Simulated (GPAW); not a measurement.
## Energy-loss spectra of InTe at finite momentum

What would EELS show for InTe at finite q?

Main program and level: GPAW 26.7.0; DFT, PBE, plane-wave PAW (GPAW data sets), scalar-relativistic, RPA, finite momentum transfer.

## Step 1: The structure

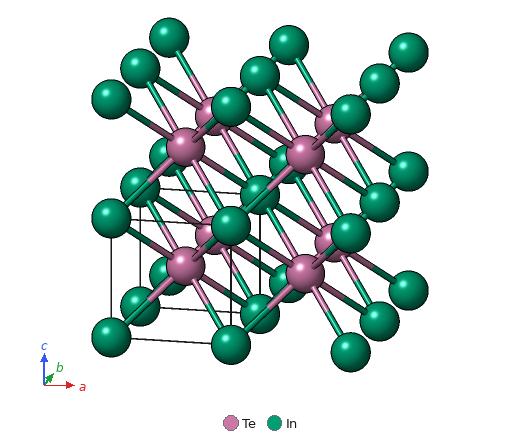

The cell as given, slightly off an axis (tellurium pink, indium teal). 2×2×2 cells are drawn. Some periodic images of atoms are drawn too.

## Step 2: Ground state

The self-consistent density comes first; it also tells whether there is a gap, which decides the occupations and the need for a Drude term.

This step: DFT, PBE, plane-wave PAW (GPAW data sets), scalar-relativistic, ground state (GPAW 26.7.0).

gs.py reads:

```python
from ase import Atoms
from ase.dft.bandgap import bandgap
from gpaw import GPAW, PW, FermiDirac

atoms = Atoms(['Te', 'In'],
              cell=[[3.61000000, 0.00000000, 0.00000000],
                    [0.00000000, 3.61000000, 0.00000000],
                    [0.00000000, 0.00000000, 3.61000000]],
              scaled_positions=[[0.50000000, 0.50000000, 0.50000000],
                                [0.00000000, 0.00000000, 0.00000000]],
              pbc=[True, True, True])
atoms.calc = GPAW(mode=PW(450), xc='PBE', kpts={'size': (6, 6, 6), 'gamma': True},
                  occupations=FermiDirac(0.05), maxiter=150, txt='gs.txt')
print('energy (eV)', atoms.get_potential_energy())
print('Fermi level (eV)', atoms.calc.get_fermi_level())
print('valence electrons', atoms.calc.get_number_of_electrons())
print('gap (eV)', bandgap(atoms.calc, output=None)[0])
print('direct gap (eV)', bandgap(atoms.calc, direct=True, output=None)[0])
atoms.calc.write('gs.gpw')
```

The run is started by

```sh
$ OMP_NUM_THREADS=1 python gs.py
```

Numbers of over 12 decimals in the logs are rounded to 6 here.

The program printed:

```text
__  _  _
 | _ |_)|_||  |
 |__||  | ||/\| - 26.7.0

Versions:
  Python: 3.12.14
  ASE:    3.29.0
  Numpy:  2.5.5
  Scipy:  1.18.1
  Libxc:  7.0.0

Input parameters:
  mode=PW(ecut=450.000000),
  kpts=MonkhorstPack(size=(6, 6, 6), gamma=True),
  maxiter=150,
  occupations=Occupations(name='fermi-dirac', width=0.05, fixmagmom=False),
  xc=XC(name='PBE')

Diagonalizing LCAO Hamiltonian
Converting LCAO to pw mode
[...]
| band index |      eig [eV] | occ [0-2] |
|          0 |        -5.426 |     2.000 |
|        ... |               |           |
|          2 |        -5.244 |     2.000 |
|          3 |        -5.244 |     2.000 |
[...]
|         11 |        12.961 |     0.000 |
|         12 |        17.941 |     0.000 |

No gap
No difference between direct/indirect transitions

--- standard output ---
energy (eV) -5.735732
Fermi level (eV) 9.190239
valence electrons 19.0
gap (eV) 0.0
direct gap (eV) 0.0
[key lines of the parts left out:]
Converged in 8 steps
Free energy:      -5.741008
dipole moment: (-12.174905, -12.174905, -12.174905)  # |e|*Ang
```

The job ended after 4.5 s (1 thread of Arm Neoverse V2, shared host; peak memory 0.13 GiB).

Numbers from this step:

| Item | Value |
| --- | --- |
| energy | -5.736 eV |
| Fermi energy | 9.190 eV |
| electrons | 19 |

There are states at the Fermi level within the smearing, so the occupations stay smeared.

## Step 3: Bands for the response

At the fixed density, many empty bands are solved on the mesh of the response, since the spectrum sums over them.

This step: DFT, PBE, plane-wave PAW (GPAW data sets), scalar-relativistic, bands at fixed density (GPAW 26.7.0).

nscf.py reads:

```python
from ase.dft.bandgap import bandgap
from gpaw import GPAW, FermiDirac

calc = GPAW('gs.gpw').fixed_density(kpts={'size': (12, 12, 12), 'gamma': True}, nbands=41, convergence={'bands': 35},
                                    occupations=FermiDirac(0.05), txt='nscf.txt')
print('gap (eV)', bandgap(calc, output=None)[0])
print('direct gap (eV)', bandgap(calc, direct=True, output=None)[0])
print('top band over the Fermi level (eV)', min(calc.get_eigenvalues(kpt=k)[34] for k in range(len(calc.get_ibz_k_points()))) - calc.get_fermi_level())
calc.write('full.gpw', mode='all')
```

The run is started by

```sh
$ OMP_NUM_THREADS=1 python nscf.py
```

The program printed:

```text
Diagonalizing LCAO Hamiltonian
Converting LCAO to pw mode
convergence criteria:
- Maximum integral of absolute [eigenst]ate change: 4e-08 eV^2 / valence electron
maximum number of iterations: 150

SCF iterations
|iter     |      energy | eigst |  dens |
|iter:   1||             | +3.49 |       |
|iter:   2||             | +2.04 |       |
|iter:   3||             | +1.04 |       |
[...]
|iter:  13||             | -6.56 |       |
|iter:  14||             | -7.14 |       |
|iter:  15||             | -7.53c|       |
SCF steps: 15
  __  _  _
 | _ |_)|_||  |
 |__||  | ||/\| - 26.7.0

Versions:
  Python: 3.12.14
  ASE:    3.29.0
  Numpy:  2.5.5
  Scipy:  1.18.1
  Libxc:  7.0.0

Input parameters:
  mode=PW(ecut=450.000000),
  convergence={'bands': 35},
  gpts=array([18, 18, 18]),
  kpts=MonkhorstPack(size=(12, 12, 12), gamma=True),
  maxiter=150,
  nbands=41,
  occupations=Occupations(name='fermi-dirac', width=0.05, fixmagmom=False),
  parallel={},
  xc=XC(name='PBE')

--- standard output ---
gap (eV) 0.0
direct gap (eV) 0.0
top band over the Fermi level (eV) 24.661614
```

Elapsed: 78 s, on 1 thread; peak memory 0.21 GiB.

## Step 4: Loss at finite momentum

The inverse dielectric function at finite momentum is what electrons and inelastic X-rays measure.

This step: DFT, PBE, plane-wave PAW (GPAW data sets), scalar-relativistic, RPA, finite momentum transfer (GPAW 26.7.0).

eels.py reads:

```python
import numpy as np
from gpaw.response.df import DielectricFunction

df = DielectricFunction('full.gpw', frequencies={'type': 'nonlinear', 'domega0': 0.03, 'omega2': 8},
                        ecut=50,
                        eta=0.2,
                        nbands=35,
                        txt='df.txt')
for i, q_c in enumerate([[0.0833333333, 0.0000000000, 0.0000000000], [0.2500000000, 0.0000000000, 0.0000000000], [0.5000000000, 0.0000000000, 0.0000000000]]):
    df.get_eels_spectrum(xc='RPA', q_c=np.array(q_c), filename=f'eels_{i}.csv')
```

The run is started by

```sh
$ OMP_NUM_THREADS=1 python eels.py
```

The program printed:

```text
Using integrator: PointIntegrator
NonLinearFrequencyDescriptor(from 0.000 to 47.973 eV, 460 points)
Nonperiodic BCs:  [False False False]
Using integrator: PointIntegrator
NonLinearFrequencyDescriptor(from 0.000 to 47.973 eV, 460 points)
Nonperiodic BCs:  [False False False]
Using integrator: PointIntegrator

Calculating chi0 body with:
    Ground state adapter containing:
    Number of spins: 1
    Number of kpoints: 1728
    Number of irreducible kpoints: 84
    Number of completely occupied states: 7
    Number of partially occupied states: 13

    Linear response parametrization:
    q_c: [0.0833333333, 0.0, 0.0]
    Number of frequency points: 460
    Planewave cutoff: 50.0
    Number of bands: 35
    Number of planewaves: 32
    Broadening (eta): 0.2

Integrating chi0 body.

Symmetries of q_c:
    Direct symmetries (Uq -> q): 8
    Indirect symmetries (TUq -> q): 0
In total 8 allowed symmetries.

336 groups of equivalent kpoints. 80.555556% reduction.

Integral kind: spectral function
```

Run time: 40 s. Hardware: 1 thread; peak memory 0.26 GiB.

This step gave:

* centre of weight of the strongest loss peak in the window: 17.11 eV

The loss function −Im 1/ε(q,E) has structure finer than the step of the table below, so its rows give means over 2 eV, whole bins alone (the curve runs from 0 to 24.7 eV). Peaks (eV: height): q = 0.15 Å⁻¹ 16.2: 2.16, 21.3: 2.00; q = 0.44 Å⁻¹ 17.0: 2.07, 21.3: 1.96; q = 0.87 Å⁻¹ 21.9: 2.54.

The momentum lies along (1.00, 0.00, 0.00); shown as far as the bands summed reach, 25 eV; sum at mesh points, not converged in k. Loss function −Im 1/ε(q,E) against energy loss; means over each step:

| energy loss (eV) | q = 0.15 Å⁻¹ | q = 0.44 Å⁻¹ | q = 0.87 Å⁻¹ |
| --- | --- | --- | --- |
| 2 | 0.0375 | 0.0284 | 0.0348 |
| 4 | 0.0548 | 0.0554 | 0.0494 |
| 6 | 0.0988 | 0.0938 | 0.109 |
| 8 | 0.158 | 0.205 | 0.186 |
| 10 | 0.286 | 0.246 | 0.412 |
| 12 | 0.718 | 0.527 | 0.319 |
| 14 | 1.74 | 1.17 | 0.388 |
| 16 | 2.04 | 1.81 | 0.642 |
| 18 | 1.56 | 1.82 | 1.16 |
| 20 | 1.52 | 1.62 | 1.79 |
| 22 | 1.36 | 1.43 | 2.22 |

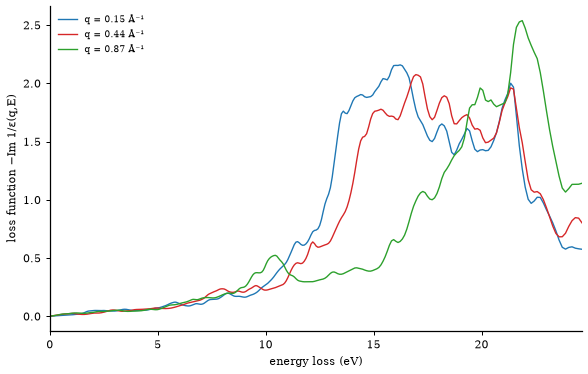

Loss function −Im 1/ε(q,E) against energy loss.

## Step 5: Results

| Quantity | Value |
| --- | --- |
| centre of weight of the strongest loss peak in the window (loss at finite momentum, q = 0.14 per Å) | 17.1 eV |

What this shows: At q = 0.15 Å⁻¹ the loss function has distinct maxima near 16.2 eV, 18.2 eV, 19.4 eV and 21.4 eV. Heights and fine structure depend on the k-mesh and the broadening typed. Spin-orbit coupling is left out although heavy atoms are present. The window ends at 25 eV, and stronger loss can lie above it. 

[Machine, clock and banner lines and Python warnings are left out of the logs.]

[Logs are printed without paths, hosts, clocks, repeated set-up lines and the standing remarks that a program may print on its own settings, such as how far it seeks lower states.]

[Hosts, paths, dates, database ids (printed as entryN), source tags and the programs' standing remarks are cut or masked in the printed files.]
